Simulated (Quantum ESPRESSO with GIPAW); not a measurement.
# ²⁹Si NMR spectrum of Si₃N₄, calculated

Si₃N₄ (space group Fd3̄m, No. 227). GIPAW with PBEsol, as programmed for Quantum ESPRESSO, gave the shielding tensors, after the atoms had been relaxed with PBE in the given cell. No reference is used here: the axis counts from the most shielded site, Si(2). The spectrum is drawn from the tensors for spinning at 8 kHz in 14.1 T, with lines 0.80 ppm wide; couplings between nuclei are left out.

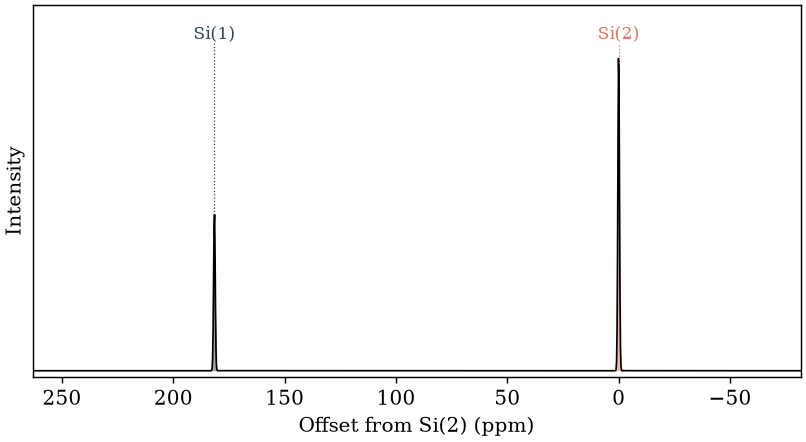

| site | neighbours | atoms in the computed cell | offset (ppm) |
| --- | --- | --- | --- |
| Si(1) | four N at 1.76 Å | 2 | 181.5 |
| Si(2) | six N at 1.87 Å | 4 | 0.0 |

The areas stand as 1 : 2, as the numbers of atoms on the sites do. The scale runs to the left, so the line farthest to the right belongs to the most shielded site, Si(2).

Wall times in the study that this comes from, which may hold more runs than are used here (PBEsol, Si3N4, 14 atoms, k-mesh 5×5×5, cutoff 55 Ry), all on 4 MPI ranks of Arm Neoverse V2, shared host:

| program | run | wall time |
| --- | --- | --- |
| Quantum ESPRESSO's pw.x | SCF | 32 s |
| Quantum ESPRESSO's gipaw.x | NMR shieldings | 6.5 min |

Each time is that of one step. Some steps read the files of earlier runs, which need not all be listed here.

[This study's Quantum ESPRESSO runs used a patched development version (8.0dev).]
